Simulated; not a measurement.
# V_N in AlN: formation energy and charge states

An N vacancy (V_N) in AlN (P6₃mc), in a supercell of 72 atoms. The energies are r²SCAN results of an electronic-structure code. Zero on the horizontal axis is the valence edge.

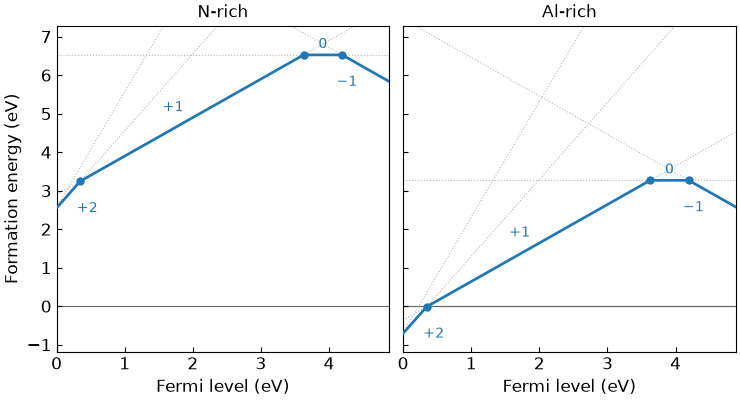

From the valence edge to the conduction edge the lowest charge state goes +2 → +1 → 0 → −1. The transition levels are ε(+2/+1) = 0.35 eV, ε(+1/0) = 3.63 eV and ε(0/−1) = 4.19 eV, counted from the valence edge. ε(+3/+2) lies less than 0.2 eV outside the gap, too little to rule it out inside. Going from N-rich to Al-rich conditions lowers all formation energies by 3.26 eV and leaves the transition levels where they are. Dotted lines continue the other charge states. Under Al-rich conditions the energy falls below zero for some positions of the Fermi level, where the crystal would take up the defect by itself. Each limit is set by that element alone; where another compound of these elements is stable, the true range is narrower. Charge states from +3 to −1 were run. Charged states carry corrections for the periodic images and the potential's zero, of up to 1.73 eV. The gap is 4.88 eV in r²SCAN, as a rule still less than the measured one.

Values given without a source come from calculations.

Measured cost of this study's runs, whether or not they are used above, all on 4 threads of Arm Neoverse V1, shared host:

| run | level | formula | atoms | charge | k-mesh | cutoff | runs | wall time |
| --- | --- | --- | --- | --- | --- | --- | --- | --- |
| cell relaxation | r2SCAN | AlN | 4 | 0 | 10×10×6 | 500 eV | 1 | 6.3 s |
| SCF | r2SCAN | AlN | 4 | 0 | 10×10×6 | 500 eV | 1 | 1.4 s |
| SCF | r2SCAN | AlN | 72 | 0 | 1×1×1 | 500 eV | 1 | 8.6 s |
| relaxation of atoms | r2SCAN | AlN | 72 | 0 | 1×1×1 | 500 eV | 2 | 25 to 68 s each |
| relaxation of atoms | r2SCAN | Al36N35 | 71 | -1 to +3 | 1×1×1 | 500 eV | 3 | 68 s to 2.8 min each |
| relaxation of atoms | r2SCAN, spin-polarised | Al36N35 | 71 | -1 to +2 | 1×1×1 | 500 eV | 3 | 4 to 4.9 min each |
| relaxation of atoms and bands | r2SCAN | AlN | 8 | 0 | 3×3×1 | 500 eV | 1 | 11 s |
| SCF, from a saved state | r2SCAN | Al36N35 | 71 | -1 to +3 | 2×2×2 | 500 eV | 3 | 73 to 79 s each |
| SCF, from a saved state | r2SCAN, spin-polarised | Al36N35 | 71 | 0 | 2×2×2 | 500 eV | 5 | 3 to 25 min each |
| SCF and fields at the nuclei, from a saved state | r2SCAN, spin-polarised | Al36N35 | 71 | -1 to +2 | 2×2×2 | 500 eV | 3 | 2.9 to 3.3 min each |
| SCF and bands | r2SCAN | AlN | 8 | 0 | 6×6×2 | 500 eV | 1 | 7.6 s |
| place-levels (post-processing) | r2SCAN | Al36N35 | 71 | 0 | – | – | 1 | 0.8 s |

Each time is that of one step. Some steps read the files of earlier runs, which need not all be listed here.
